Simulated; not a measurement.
# Charge state 0 of H_F in MgF2 (P4_2/mnm)

Aim: the structure, spin and electronic states of H_F in MgF2 (P4_2/mnm) with charge 0. The model is a cell of 72 host atoms with 1 F taken out and 1 H put in.

Calculated with an electronic-structure code; plane-wave PAW DFT, PBEsol; relaxation and single points of a defect supercell.

## Step 1: The starting structure

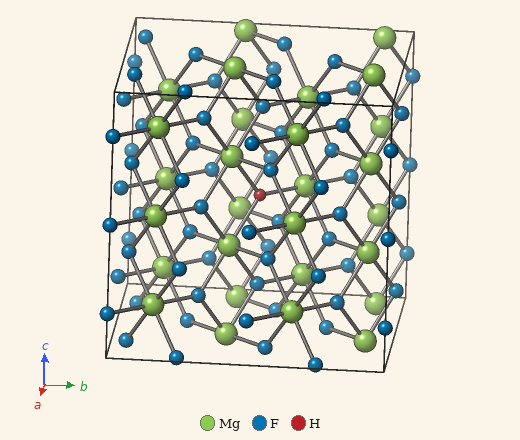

Start, viewed slightly off an axis; magnesium green, fluorine blue, hydrogen red. Bonds to atoms that aren't drawn are left out. Some periodic images of atoms are drawn too.

The cell holds 72 atoms: 24 Mg, 47 F and 1 H. Its edges and angles: a = 9.279 Å, b = 9.279 Å, c = 9.191 Å, α = 90.0°, β = 90.0°, γ = 90.0°. It derives from MgF2 (space group P4_2/mnm). Nearest the centre at fractional (0.402, 0.598, 0.500): H28 at 0.00 Å, Mg25 at 1.99 Å, Mg62 at 2.00 Å, Mg68 at 2.00 Å, F48 at 2.58 Å, F29 at 2.82 Å, F15 at 2.82 Å, F35 at 2.82 Å.

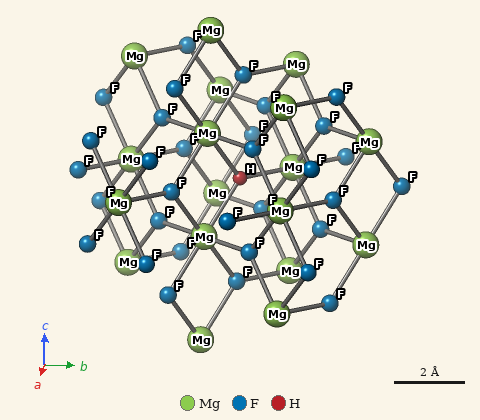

The atoms within 5 Å of the centre.

Known beforehand: the electronic dielectric constant, (2.03, 2.03, 2.06), and the static one, (5.73, 5.73, 4.84), from a response run on this crystal (DFPT, PBEsol) at that run's own cell.

The cell's shortest repeat is 9.2 Å.

## Step 2: Relaxing the atoms, PBEsol

Each atom starts 0.05 Å or so off its site in a random direction: a symmetric start keeps its symmetry, and would miss off-centre moves and Jahn–Teller distortions. Forces are taken at one point at (¼, ¼, ¼).

Contents of q0.relax/input.yaml:

```yaml
crystal:
  lattice:
    - [9.27873723, 0.0, 0.0]
    - [0.0, 9.27873723, 0.0]
    - [0.0, 0.0, 9.19092355]
  atoms:
    - { symbol: Mg, position: [0.25, 0.25, 0.16666667] }
    - { symbol: Mg, position: [0.0, 0.0, 0.0] }
    - { symbol: F, position: [0.34826869, 0.34826869, 0.0] }
    - { symbol: F, position: [0.40173131, 0.09826869, 0.16666667] }
    - { symbol: F, position: [0.15173131, 0.15173131, 0.0] }
    - { symbol: F, position: [0.09826869, 0.40173131, 0.16666667] }
    - { symbol: Mg, position: [0.25, 0.25, 0.5] }
    - { symbol: Mg, position: [0.0, 0.0, 0.33333333] }
    - { symbol: F, position: [0.34826869, 0.34826869, 0.33333333] }
    - { symbol: F, position: [0.40173131, 0.09826869, 0.5] }
    - { symbol: F, position: [0.15173131, 0.15173131, 0.33333333] }
    - { symbol: F, position: [0.09826869, 0.40173131, 0.5] }
    - { symbol: Mg, position: [0.25, 0.25, 0.83333333] }
    - { symbol: Mg, position: [0.0, 0.0, 0.66666667] }
    - { symbol: F, position: [0.34826869, 0.34826869, 0.66666667] }
    - { symbol: F, position: [0.40173131, 0.09826869, 0.83333333] }
    - { symbol: F, position: [0.15173131, 0.15173131, 0.66666667] }
    - { symbol: F, position: [0.09826869, 0.40173131, 0.83333333] }
    - { symbol: Mg, position: [0.25, 0.75, 0.16666667] }
    - { symbol: Mg, position: [0.0, 0.5, 0.0] }
    - { symbol: F, position: [0.34826869, 0.84826869, 0.0] }
    - { symbol: F, position: [0.40173131, 0.59826869, 0.16666667] }
    - { symbol: F, position: [0.15173131, 0.65173131, 0.0] }
    - { symbol: F, position: [0.09826869, 0.90173131, 0.16666667] }
    - { symbol: Mg, position: [0.25, 0.75, 0.5] }
    - { symbol: Mg, position: [0.0, 0.5, 0.33333333] }
    - { symbol: F, position: [0.34826869, 0.84826869, 0.33333333] }
    - { symbol: H, position: [0.40173131, 0.59826869, 0.5] }
    - { symbol: F, position: [0.15173131, 0.65173131, 0.33333333] }
    - { symbol: F, position: [0.09826869, 0.90173131, 0.5] }
    - { symbol: Mg, position: [0.25, 0.75, 0.83333333] }
    - { symbol: Mg, position: [0.0, 0.5, 0.66666667] }
    - { symbol: F, position: [0.34826869, 0.84826869, 0.66666667] }
    - { symbol: F, position: [0.40173131, 0.59826869, 0.83333333] }
    - { symbol: F, position: [0.15173131, 0.65173131, 0.66666667] }
    - { symbol: F, position: [0.09826869, 0.90173131, 0.83333333] }
    - { symbol: Mg, position: [0.75, 0.25, 0.16666667] }
    - { symbol: Mg, position: [0.5, 0.0, 0.0] }
    - { symbol: F, position: [0.84826869, 0.34826869, 0.0] }
    - { symbol: F, position: [0.90173131, 0.09826869, 0.16666667] }
    - { symbol: F, position: [0.65173131, 0.15173131, 0.0] }
    - { symbol: F, position: [0.59826869, 0.40173131, 0.16666667] }
    - { symbol: Mg, position: [0.75, 0.25, 0.5] }
    - { symbol: Mg, position: [0.5, 0.0, 0.33333333] }
    - { symbol: F, position: [0.84826869, 0.34826869, 0.33333333] }
    - { symbol: F, position: [0.90173131, 0.09826869, 0.5] }
    - { symbol: F, position: [0.65173131, 0.15173131, 0.33333333] }
    - { symbol: F, position: [0.59826869, 0.40173131, 0.5] }
    - { symbol: Mg, position: [0.75, 0.25, 0.83333333] }
    - { symbol: Mg, position: [0.5, 0.0, 0.66666667] }
    - { symbol: F, position: [0.84826869, 0.34826869, 0.66666667] }
    - { symbol: F, position: [0.90173131, 0.09826869, 0.83333333] }
    - { symbol: F, position: [0.65173131, 0.15173131, 0.66666667] }
    - { symbol: F, position: [0.59826869, 0.40173131, 0.83333333] }
    - { symbol: Mg, position: [0.75, 0.75, 0.16666667] }
    - { symbol: Mg, position: [0.5, 0.5, 0.0] }
    - { symbol: F, position: [0.84826869, 0.84826869, 0.0] }
    - { symbol: F, position: [0.90173131, 0.59826869, 0.16666667] }
    - { symbol: F, position: [0.65173131, 0.65173131, 0.0] }
    - { symbol: F, position: [0.59826869, 0.90173131, 0.16666667] }
    - { symbol: Mg, position: [0.75, 0.75, 0.5] }
    - { symbol: Mg, position: [0.5, 0.5, 0.33333333] }
    - { symbol: F, position: [0.84826869, 0.84826869, 0.33333333] }
    - { symbol: F, position: [0.90173131, 0.59826869, 0.5] }
    - { symbol: F, position: [0.65173131, 0.65173131, 0.33333333] }
    - { symbol: F, position: [0.59826869, 0.90173131, 0.5] }
    - { symbol: Mg, position: [0.75, 0.75, 0.83333333] }
    - { symbol: Mg, position: [0.5, 0.5, 0.66666667] }
    - { symbol: F, position: [0.84826869, 0.84826869, 0.66666667] }
    - { symbol: F, position: [0.90173131, 0.59826869, 0.83333333] }
    - { symbol: F, position: [0.65173131, 0.65173131, 0.66666667] }
    - { symbol: F, position: [0.59826869, 0.90173131, 0.83333333] }
  host:
    repeats: [2, 2, 3]
    atoms:
      - { symbol: Mg, position: [0.5, 0.5, 0.5] }
      - { symbol: Mg, position: [0.0, 0.0, 0.0] }
      - { symbol: F, position: [0.69653738, 0.69653738, 0.0] }
      - { symbol: F, position: [0.80346262, 0.19653738, 0.5] }
      - { symbol: F, position: [0.30346262, 0.30346262, 0.0] }
      - { symbol: F, position: [0.19653738, 0.80346262, 0.5] }
basis:
  ecutwfc: 420
  xc_grid: 2
hamiltonian:
  xc: pbesol
  pseudopotentials: { kind: paw, paw: { folder: soft_1 }, xc_functional: pbe }
kpoints:
  mp_grid: { grid: [1, 1, 1], shift: [0.25, 0.25, 0.25] }
scf:
  occupations: { method: fixed }
  max_iter: 60
output:
  forces: true
  charged_corrections:
    epsilon: [2.03, 2.03, 2.06]
    static_epsilon: [5.73, 5.73, 4.84]
    defect_position: [0.401731, 0.598269, 0.5]
relax:
  f_tol: 0.02
  max_steps: 80
  random_displacement: { amplitude: 0.05, seed: 6461 }
checkpoint:
  write: "../q0.relax.run"
  compress: false
  write_wavefunctions: true
  write_every: 100000
```

On the command line:

```console
> dft run input.yaml --threads 4 --pin off --max-ram 7536MiB --backend cpu --events-out ev --progress --plain --runs-dir out
```

Numbers of over 12 decimals in the logs are rounded to 6 here.

Output:

```text
[... repeated set-up lines and file paths are left out, and long positions are rounded to six places ...]
Engine: dft, aarch64-unknown-linux-gnu
Pseudopotentials: kind: paw
Pseudopotential: Mg, paw, valence charge 10, recommended cutoff 420 eV (normal), soft_1/Mg.paw
Pseudopotential: F, paw, valence charge 7, recommended cutoff 420 eV (normal), soft_1/F.paw
Pseudopotential: H, paw, valence charge 1, recommended cutoff 420 eV (normal), soft_1/H.paw
Functional definition: PBEsol
  exchange = pbesol_x
  correlation = pbesol_c
Crystal: 72 atoms, lattice volume = 791.292 Å³
Basis set: ecut = 420 eV, 15483 PW (Γ), exchange–correlation on 128×128×128 points (8 copies of the dense FFT grid, shifted against one another)
Bands: 357, of which v1, the nominal top of the filled ones, is band 285 counted from 1 (284 counted from 0)
Symmetry: 1 space group operations
k-points: 1
Non-local potential: Mg, projectors of the file, l = 0: 3, l = 1: 2, l = 2: 1
Non-local potential: F, projectors of the file, l = 0: 2, l = 1: 2, l = 2: 1
Non-local potential: H, projectors of the file, l = 0: 2, l = 1: 1
PAW form: soft (Blöchl's): semilocal exchange-correlation on the pseudo side does not see the compensation charge
PAW frozen core: Mg, regenerated for the run's functional, and the local potential with it (the file was generated under x = pbe(κ = 0.804, μ = 0.219515), c = pbe(β = 0.066725))
PAW frozen core: F, regenerated for the run's functional, and the local potential with it (the file was generated under x = pbe(κ = 0.804, μ = 0.219515), c = pbe(β = 0.066725))
PAW one-centre angular grid: Mg, 110 points (default); XC on 64 Gauss nodes
PAW one-centre angular grid: F, 110 points (default); XC on 64 Gauss nodes
PAW one-centre angular grid: H, 110 points (default); XC on 64 Gauss nodes
Initial density: superposition of atomic densities (chi_scale 0.1, normalization cell, long waves kept (reshape's long-wave potential 0.50 eV rms))
Initial wavefunctions: pseudopotential atomic-orbital guess
Functional: x = pbesol(κ = 0.804, μ = 0.123457), c = pbesol(β = 0.046)
SCF iter   1: F=—  HF=-83670.870791 eV  |F-HF|=—  |Δ(HF+E_count)|=         —  Δρ=1.19e-1  dr2=7.91e1  ethr=3.10e-3  ⟨swp⟩=5.0  Hψ=1059  notcnv=0  defer=69
preconditioner: auto → Resta (q_TF=auto, 2.583 Å⁻¹)  ε∞=3.0  [insulator: Δε(μ)=5.384 eV  Ē_g=18.093 eV  n_scr=250 (ndim 8)  ℏωp=25.7 eV  f_vac=0.002  ε∞_Penn≈3.0]
SCF iter   2: F=—  HF=-83647.131043 eV  |F-HF|=—  |Δ(HF+E_count)|=    2.37e1  Δρ=4.89e-2  dr2=1.69e1  ethr=3.10e-3  ⟨swp⟩=3.0  Hψ=651  notcnv=0  defer=69
SCF iter   3: F=—  HF=-83643.673169 eV  |F-HF|=—  |Δ(HF+E_count)|=    3.46e0  Δρ=1.91e-2  dr2=3.28e0  ethr=2.97e-3  ⟨swp⟩=3.0  Hψ=648  notcnv=0  defer=65
SCF iter   4: F=—  HF=-83642.849384 eV  |F-HF|=—  |Δ(HF+E_count)|=   8.24e-1  Δρ=4.23e-3  dr2=1.78e-1  ethr=5.76e-4  ⟨swp⟩=3.0  Hψ=448  notcnv=0  defer=67
SCF iter   5: F=—  HF=-83642.856520 eV  |F-HF|=—  |Δ(HF+E_count)|=   7.14e-3  Δρ=1.58e-3  dr2=1.34e-2  ethr=3.13e-5  ⟨swp⟩=2.0  Hψ=562  notcnv=0  defer=70
SCF iter   6: F=—  HF=-83642.867637 eV  |F-HF|=—  |Δ(HF+E_count)|=   1.11e-2  Δρ=1.03e-3  dr2=4.53e-3  ethr=2.34e-6  ⟨swp⟩=2.0  Hψ=486  notcnv=0  defer=70
SCF iter   7: F=—  HF=-83642.868626 eV  |F-HF|=—  |Δ(HF+E_count)|=   9.89e-4  Δρ=1.67e-4  dr2=1.34e-4  ethr=7.95e-7  ⟨swp⟩=2.0  Hψ=483  notcnv=0  defer=70
SCF iter   8: F=—  HF=-83642.868862 eV  |F-HF|=—  |Δ(HF+E_count)|=   2.36e-4  Δρ=2.94e-5  dr2=5.11e-6  ethr=2.36e-8  ⟨swp⟩=2.0  Hψ=554  notcnv=0  defer=70
SCF iter   9: F=-83642.868865 eV  HF=-83642.868866 eV  |F-HF|=6.69e-7  |Δ(HF+E_count)|=   3.79e-6  Δρ=1.83e-5  dr2=1.52e-6  ethr=8.97e-10  ⟨swp⟩=3.0  Hψ=931  notcnv=0
SCF 1 converged in 9 iterations: F = -83642.868865 eV  dr2 = 1.52e-6
  greatest PAW one-centre occupation: 1.000 electrons in one spin orbital (limit 2), on the Mg atom at site 1 (counted from 0), in its partial waves of l = 0
relax step   1: F+E_penalty+E_count = -83642.86886521 eV  Δ(F+E_penalty+E_count) = +0.000e0 eV  max|allowed force component| = 9.368e-1 eV/Å  Δτ_max = 0.0000 Å  (9 SCF iters, dr2 threshold 1.00e-5 eV, accepted)
[... the SCF cycles and remarks between the steps are left out from here to the last step ...]
relax step   2: F+E_penalty+E_count = -83643.30192904 eV  Δ(F+E_penalty+E_count) = -4.331e-1 eV  max|allowed force component| = 7.183e-1 eV/Å  Δτ_max = 0.0675 Å  (5 SCF iters, dr2 threshold 5.49e-5 eV, accepted)
relax step   3: F+E_penalty+E_count = -83643.64240751 eV  Δ(F+E_penalty+E_count) = -3.405e-1 eV  max|allowed force component| = 1.374e-1 eV/Å  Δτ_max = 0.0467 Å  (5 SCF iters, dr2 threshold 3.23e-5 eV, accepted)
relax step   4: F+E_penalty+E_count = -83643.65550369 eV  Δ(F+E_penalty+E_count) = -1.310e-2 eV  max|allowed force component| = 4.269e-3 eV/Å  Δτ_max = 0.0144 Å  (6 SCF iters, dr2 threshold 1.18e-6 eV, accepted)
iter 1 solved again at ethr=3.22e-11 eV; its pass at ethr=3.10e-3 eV (dr2=1.83e-7 eV) is discarded
SCF iter   1: F=—  HF=-83643.655559 eV  |F-HF|=—  |Δ(HF+E_count)|=         —  Δρ=6.14e-6  dr2=1.84e-7  ethr=3.22e-11  ⟨swp⟩=1.0  Hψ=863  notcnv=0  defer=65
SCF iter   2: F=-83643.655504 eV  HF=-83643.655504 eV  |F-HF|=6.26e-10  |Δ(HF+E_count)|=   5.53e-5  Δρ=2.26e-6  dr2=4.02e-8  ethr=1.75e-11  ⟨swp⟩=3.0  Hψ=1236  notcnv=0
SCF 5 converged in 2 iterations: F = -83643.655504 eV  dr2 = 4.02e-8
relax step   5: F+E_penalty+E_count = -83643.65550375 eV  Δ(F+E_penalty+E_count) = -5.697e-8 eV  max|allowed force component| = 4.269e-3 eV/Å  Δτ_max = 0.0000 Å  (2 SCF iters, accepted)
NSCF: frozen V_eff on 1 k-points
the band table was solved once a step of the walk had ended and its energy, with any forces and stress, was formed, with the checks that follow a solve (1495 applications of the Hamiltonian). They found nothing against the state; [...]
SCF converged after 2 iterations
Free energy (F): -83643.655504 eV
Harris-Foulkes:  -83643.655504 eV  (|F-HF|=6.26e-10)
Internal energy: -83643.655504 eV  (E = F + TS)
E sigma→0 (E₀):  -83643.655504 eV
Fermi energy:    3.662924 eV
--- Per-component energies (eV) ---
  E_band       = -9901.825949
  E_kinetic    = 11061.805893
  E_local      = -66224.837077  (includes V_loc(G=0)·N_el)
  E_nonlocal   = 8800.800478
  E_hartree    = 23188.262571
  E_xc         = -4239.904836
  E_vxc        = -5476.624039  (∫ρ·V_xc dr)
  E_paw        = -16276.768461  (= ΣΔE_a)
  E_vpaw       = -4439.526088  (= ΣTr[D̂ρ^β])
  E_aug_tail   = 0.029161  (compensation charges beyond the density's cutoff)
  E_ewald      = -39956.450733
  E_core_change = 3.407501  (= ΣΔE_core)
  E_smearing   = -0.000000  (= −TS)
  E_closure    = -0.000000  (closes the sum)
  Σ components = -83643.655504   (vs F -83643.655504, Δ=0.00e0)
--- Forces (eV/Å), atoms counted from 1 ---
  atom   1  Mg    -0.00427000     0.00046583    -0.00274709
  atom   2  Mg    -0.00151989     0.00078051     0.00259017
  [... 12 atoms left out ...]
  atom  15  F      0.00035739     0.00207197    -0.00194969
  [... 9 atoms left out ...]
  atom  25  Mg     0.00169589    -0.00258053    -0.00050048
  [... 2 atoms left out ...]
  atom  28  H     -0.00112891    -0.00017162    -0.00032101
  atom  29  F      0.00098343    -0.00101315     0.00074108
  [... 3 atoms left out ...]
  atom  33  F     -0.00077462     0.00043352     0.00094735
  [... 1 atom left out ...]
  atom  35  F      0.00309230     0.00201954    -0.00032971
  [... 12 atoms left out ...]
  atom  48  F      0.00053132    -0.00009020    -0.00084807
  [... 13 atoms left out ...]
  atom  62  Mg    -0.00012088     0.00007231    -0.00260685
  [... 5 atoms left out ...]
  atom  68  Mg     0.00027348    -0.00070777     0.00238743
  [... 2 atoms left out ...]
  atom  71  F      0.00004009    -0.00064350    -0.00158556
  [... 1 atom left out ...]
  max |Σ_I F_I| component: 7.65e-5 eV/Å
--- Band table (eV) ---
  k-point 0: bands = ["-68.3720", "-68.3268", "-68.3264", "-68.3253", [... 349 left out ...] "17.6797", "17.7204", "17.7645", "17.7702"]
--- Relaxed structure (5 steps of the walk, 5 accepted, 0 SCFs on fresh bases) ---
  F+E_penalty+E_count = -83643.65550375 eV   max|allowed force component| = 4.269e-3 eV/Å
  atoms:
    - { symbol: Mg, position: [0.249263, 0.250570, 0.166365] }
    - { symbol: Mg, position: [-0.000709, 0.000594, -0.000319] }
    [... 12 atoms left out ...]
    - { symbol: F, position: [0.346949, 0.349479, 0.666142] }
    [... 9 atoms left out ...]
    - { symbol: Mg, position: [0.251040, 0.748722, 0.499717] }
    [... 2 atoms left out ...]
    - { symbol: H, position: [0.401654, 0.598154, 0.499692] }
    - { symbol: F, position: [0.151884, 0.651297, 0.333233] }
    [... 3 atoms left out ...]
    - { symbol: F, position: [0.348587, 0.847806, 0.666134] }
    [... 1 atom left out ...]
    - { symbol: F, position: [0.151900, 0.651263, 0.666194] }
    [... 12 atoms left out ...]
    - { symbol: F, position: [0.596962, 0.402870, 0.499735] }
    [... 13 atoms left out ...]
    - { symbol: Mg, position: [0.498030, 0.501817, 0.334028] }
    [... 5 atoms left out ...]
    - { symbol: Mg, position: [0.497982, 0.501894, 0.665380] }
    [... 2 atoms left out ...]
    - { symbol: F, position: [0.650282, 0.653010, 0.666133] }
    [... 1 atom left out ...]
```

It took 98 s on 4 threads of Arm Neoverse N1, shared host; peak memory 1.8 GiB.

Relaxation path:

| step | energy less that of the first step (eV) | largest force component (eV/Å) |
| --- | --- | --- |
| 1 | 0.0000 | 0.9368 |
| 2 | -0.4331 | 0.7183 |
| 3 | -0.7735 | 0.1374 |
| 4 | -0.7866 | 0.0043 |
| 5 | -0.7866 | 0.0043 |

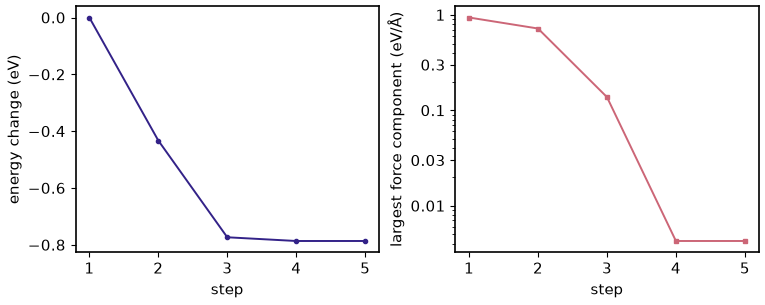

Energy and largest force along the relaxation.

The atoms that moved most (Å, from the sites as typed, ahead of the random displacement, the mean shift of all atoms taken out):

| atom | dx | dy | dz | length |
| --- | --- | --- | --- | --- |
| Mg25 | 0.016 | -0.017 | 0.000 | 0.023 |
| Mg68 | -0.012 | 0.013 | -0.009 | 0.020 |
| Mg62 | -0.012 | 0.012 | 0.009 | 0.019 |
| F33 | 0.010 | -0.009 | -0.002 | 0.013 |
| F27 | 0.009 | -0.009 | 0.002 | 0.013 |
| F35 | 0.008 | -0.009 | -0.002 | 0.012 |
| F29 | 0.008 | -0.009 | 0.002 | 0.012 |
| F30 | 0.008 | -0.009 | 0.000 | 0.012 |

The largest force component ends at 0.0043 eV/Å, within the tolerance of 0.02 eV/Å. The energy fell by 0.79 eV, counted from the randomly displaced start.

Neighbours of H28 at the end:

| atom | distance (Å) |
| --- | --- |
| Mg25 | 1.976 |
| Mg68 | 1.979 |
| Mg62 | 1.979 |
| F48 | 2.563 |
| F71 | 2.814 |
| F15 | 2.815 |
| F65 | 2.815 |
| F9 | 2.815 |
| F33 | 2.819 |
| F27 | 2.819 |
| F29 | 2.820 |
| F35 | 2.820 |

(Continued in part 2 of 2.)

[Logs are printed without paths, hosts, clocks, repeated set-up lines and the standing remarks that a program may print on its own settings, such as how far it seeks lower states.]

[Hosts, paths, dates, database ids (printed as entryN), source tags and the programs' standing remarks are cut or masked in the printed files.]

[A defect's name tells the site on which it was built; relaxed atoms can leave that site.]

[For some hosts the program warned that the k-mesh of the response run may be too coarse for force constants and the static dielectric constant; such warnings are not shown here.]
